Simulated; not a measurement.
Single-point calculation, with input and output: FeSi₂

The run: single-point calculation of FeSi₂ (P4/mmm, 3 atoms in the cell). Method and program: DFT PBE, scalar-relativistic, plane waves, PAW, spin-polarised.

The structure derives from an entry of the Crystallography Open Database. It belongs to a series of runs on one base structure; here: states of the whole zone by energy, transport at constant relaxation time. Figures and captions count atoms from 1; the log counts them from 0 in places.

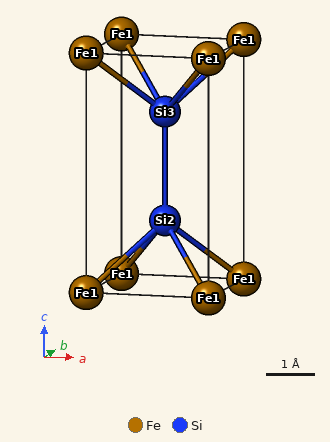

Figure 1. The input geometry (ball-and-stick view of the cell of the calculation, seen slightly off an axis; atoms are numbered from 1 in the order of the input). Near neighbours in the crystal (not all of them lie inside the picture): Fe has 8 Si at 2.36 Å; Si has 4 Fe at 2.36 Å and 1 Si at 2.33 Å.

Summary

```csv
quantity,value
outcome,converged
space group (tolerance 0.01 Å),P4/mmm (123)
electrons treated,24
free energy,−5753.2434 eV
Fermi energy,14.390 eV
gap on the k-point mesh,none (metallic)
net moment of the cell,0.06 μB
integrated absolute moment,0.08 μB
pressure,3.09 GPa
largest force (length of the vector),0.003 eV/Å
hardware,"4 threads of Arm Neoverse V2, 128 GiB of memory available, shared host"
wall time,52 s (CPU time 3.4 min)
peak memory,0.76 GiB
```

Warnings of the run: the state was not tested for a lower one.

The input
```yaml
crystal:
  lattice:
    - [2.6864087379, 0.0, 0.0]
    - [0.0, 2.6864087379, 0.0]
    - [0.0, 0.0, 5.118811859]
  atoms:
    - { symbol: Fe, position: [0.0, 0.0, 0.0], spin: 0.07 }
    - { symbol: Si, position: [0.5, 0.5, 0.2727972627] }
    - { symbol: Si, position: [0.5, 0.5, 0.7272027373] }
basis:
  ecutwfc: 420
  ecutrho_ratio: 4
kpoints:
  mp_grid: { grid: [12, 12, 8] }
hamiltonian:
  xc: pbe
scf:
  occupations: { method: gaussian, width: 0.05 }
  lower_state_search: "off"
output:
  forces: true
  stress: true
  eigenvalues: true
  populations: true
  states_by_energy: { minimum_broadening: 0.05 }
magnetization:
  spin_polarized: true
checkpoint:
  read: start.run
  write: ck
  compress: false
  write_wavefunctions: false
  write_every: 100000
```

Command:
```bash
dft run input.yaml --threads 4 --pin off --max-ram 9216MiB --backend cpu --events-out ev --progress --plain --runs-dir out
```

The program's output
```
Engine: dft, aarch64-unknown-linux-gnu
Pseudopotentials: kind: paw
Pseudopotential: Fe, paw, valence charge 16, recommended cutoff 420 eV (normal), Fe.paw
Pseudopotential: Si, paw, valence charge 4, recommended cutoff 420 eV (normal), Si.paw
Functional definition: PBE
  parameter kappa = 0.804
  parameter beta = 0.06672455060314922
  exchange = pbe_x(kappa = kappa, mu = beta*pi^2/3)
  correlation = pbe_c(beta = beta)
Crystal: 3 atoms, lattice volume = 36.941 Å³
Basis set: ecut = 420 eV, 741 PW (Γ), exchange–correlation on 36×36×72 points (8 copies of the dense FFT grid, shifted against one another)
Bands: 17, of which v1, the nominal top of the filled ones, is band 12 counted from 1 (11 counted from 0)
Symmetry: 16 space group operations
Space group: P4/mmm (ITA 123), of the structure as read, at distance tolerance 3.3e-5 Å
Magnetic group: BNS 123.339 (UNI 999), of the structure as read, at distance tolerance 3.3e-5 Å
k-points: 140 of 1152
Non-local potential: Fe, projectors of the file, l = 0: 3, l = 1: 2, l = 2: 3, l = 3: 1
Non-local potential: Si, projectors of the file, l = 0: 2, l = 1: 2, l = 2: 2
PAW form: soft (Blöchl's): semilocal exchange-correlation on the pseudo side does not see the compensation charge
PAW one-centre angular grid: Fe, 590 points (default); XC on 64 Gauss nodes
PAW one-centre angular grid: Si, 110 points (default); XC on 64 Gauss nodes
Initial density: read from a saved state, or passed on in memory by an earlier SCF of this step, an earlier step, the calling program or the single point that the run made first
Starting moments: Σ|m| = 0.07 μB on 1 of 3 sites; this step starts from the density that it was given
Initial wavefunctions: pseudopotential atomic-orbital guess
Functional: x = pbe(κ = 0.804, μ = 0.2195149727645171), c = pbe(β = 0.06672455060314922)
iter 1 solved again at ethr=7.18e-7 eV; its pass at ethr=3.10e-3 eV (dr2=1.72e-4 eV) is discarded
SCF iter   1: F=—  HF=-5753.243407 eV  |F-HF|=—  |Δ(HF+E_count)|=         —  Δρ=4.14e-7 (↑4.14e-7 ↓3.09e-7)  dr2=2.10e-10  dr2_m=3.17e-12  M=0.058 μB ∫|m|=0.078 μB  β_m=0.30  ethr=7.18e-7  ⟨swp⟩=2.8  Hψ=36309  notcnv=0
eigensolver tolerance schedule: the retry pair's looser diagonalisation over-reported the residual by 822661.01 of it (diagonalisation noise at an unbounded share of the residual, at the tolerance the schedule requests for it); recorded, not acted on — ethr = c·dr2/N_el stays at c = 1.0e-1
preconditioner: auto → none  [metal: Δε(μ)=0.030 eV  Ē_g=8.229 eV  σ=0.050 eV  W_gap=0.31  n_scr=8 (ndim 8)  ℏωp=24.4 eV  f_vac=0.000  D(μ)=1.13/eV (n_scr^D=6)]
SCF iter   2: F=—  HF=-5753.243405 eV  |F-HF|=—  |Δ(HF+E_count)|=   1.36e-6  Δρ=6.41e-7 (↑5.03e-7 ↓6.41e-7)  dr2=5.41e-10  dr2_m=1.71e-12  M=0.058 μB ∫|m|=0.078 μB  β_m=0.30  ethr=1.00e-12  ⟨swp⟩=6.1  Hψ=21091  notcnv=0
SCF iter   3: F=-5753.243405 eV  HF=-5753.243405 eV  |F-HF|=2.82e-11  |Δ(HF+E_count)|=  4.91e-11  Δρ=2.48e-7 (↑2.48e-7 ↓9.15e-8)  dr2=3.74e-11  dr2_m=2.95e-12  M=0.058 μB ∫|m|=0.078 μB  ethr=1.00e-12  ⟨swp⟩=1.0  Hψ=11860  notcnv=0
SCF 1 converged in 3 iterations: F = -5753.243405 eV  dr2 = 3.74e-11
  greatest PAW one-centre occupation: 1.000 electrons in one spin orbital (limit 2), on the Fe atom at site 0 (counted from 0), in its partial waves of l = 0
NSCF: frozen V_eff on 8 k-points
SCF converged after 3 iterations
Magnetization: 0.0576 μB (12.0288 up, 11.9712 down)
Absolute magnetization: 0.0785 μB (∫|ρ↑−ρ↓|, with the PAW one-centre terms)
Spin contamination: 0.0008 ħ² per cell (⟨S²⟩ above its minimum at these occupations)
Per-site moments (μB) at R_I (Å): [(0.06316171224746055, 0.9725139530416954), (-0.0016957496746883812, 0.9594816545230136), (-0.0016957496746884152, 0.9594816545230136)]
Free energy (F): -5753.243405 eV
Harris-Foulkes:  -5753.243405 eV  (|F-HF|=2.82e-11)
Internal energy: -5753.241996 eV  (E = F + TS)
E sigma→0 (E₀):  -5753.242700 eV
Entropy (-TS):   -0.001410 eV (-0.470 meV/atom)
Fermi energy:    14.390351 eV
--- Per-component energies (eV) ---
  E_band       = -223.067546
  E_kinetic    = 447.597471
  E_local      = -3504.710407  (includes V_loc(G=0)·N_el)
  E_nonlocal   = 262.624606
  E_hartree    = 1562.743348
  E_xc         = -234.047986
  E_vxc        = -253.230336  (∫ρ·V_xc dr)
  E_paw        = -2389.785547  (= ΣΔE_a)
  E_vpaw       = -300.835950  (= ΣTr[D̂ρ^β])
  E_aug_tail   = 0.000809  (compensation charges beyond the density's cutoff)
  E_ewald      = -1897.664290
  E_smearing   = -0.001410  (= −TS)
  E_closure    = -0.000000  (closes the sum)
  Σ components = -5753.243405   (vs F -5753.243405, Δ=0.00e0)
--- Forces (eV/Å), atoms counted from 1 ---
  atom   1  Fe     0.00000000     0.00000000     0.00000000
  atom   2  Si     0.00000000     0.00000000    -0.00349641
  atom   3  Si     0.00000000     0.00000000     0.00349641
  max |Σ_I F_I| component: 4.34e-19 eV/Å
--- Stress (GPa, compression-positive) ---
        3.074425       0.000000       0.000000
        0.000000       3.074425       0.000000
        0.000000       0.000000       3.129793
  P = ⅓ Tr σ = 3.0929 GPa (30.929 kbar)
--- Band table (eV; the first three rows and the last of 280) ---
  k-point 0 ↑: bands = ["-72.7506", "-38.8727", "-38.8727", "-38.7292", "0.3824", "5.1761", "6.3709", "10.7862", "12.6859", "12.8548", "12.8548", "13.7154", "18.8837", "18.8837", "20.8897", "21.4428", "22.3010"]
  k-point 1 ↑: bands = ["-72.7506", "-38.8727", "-38.8727", "-38.7292", "0.4703", "4.4481", "7.1906", "10.7890", "12.6473", "12.8479", "12.8479", "13.7155", "18.9858", "18.9858", "19.8721", "21.2646", "22.6757"]
  k-point 2 ↑: bands = ["-72.7506", "-38.8727", "-38.8727", "-38.7292", "0.7327", "3.4472", "8.4389", "10.7957", "12.5071", "12.8313", "12.8313", "13.7157", "18.4309", "19.2814", "19.2814", "20.9646", "22.3514"]
  k-point 139 ↓: bands = ["-72.6494", "-38.9024", "-38.9024", "-38.6529", "6.9582", "9.0756", "9.0756", "9.6920", "11.0823", "11.0823", "12.6193", "14.6632", "14.7264", "14.7264", "15.5195", "17.1862", "18.3102"]
--- Löwdin populations: 3 sites ---
  site symbol       q [e]    m [muB]
     0     Fe     15.8206     0.0643
     1     Si      3.9208    -0.0023
     2     Si      3.9208    -0.0023
  spilling = 0.014078 (of n_electrons = 24.000000)
```

File populations.tsv
```
# site	symbol	l	j	q_up	q_dn
# orbitals = lowdin
# n_electrons = 24.000000
# spilling = 0.014078
0	Fe	0_3S	-	0.981469	0.981476
0	Fe	0_4S	-	0.238998	0.239424
0	Fe	1_3P	-	2.995782	2.995804
0	Fe	2_3D	-	3.726182	3.661418
1	Si	0_3S	-	0.594951	0.595691
1	Si	1_3P	-	1.364284	1.365862
2	Si	0_3S	-	0.594951	0.595691
2	Si	1_3P	-	1.364284	1.365862
```
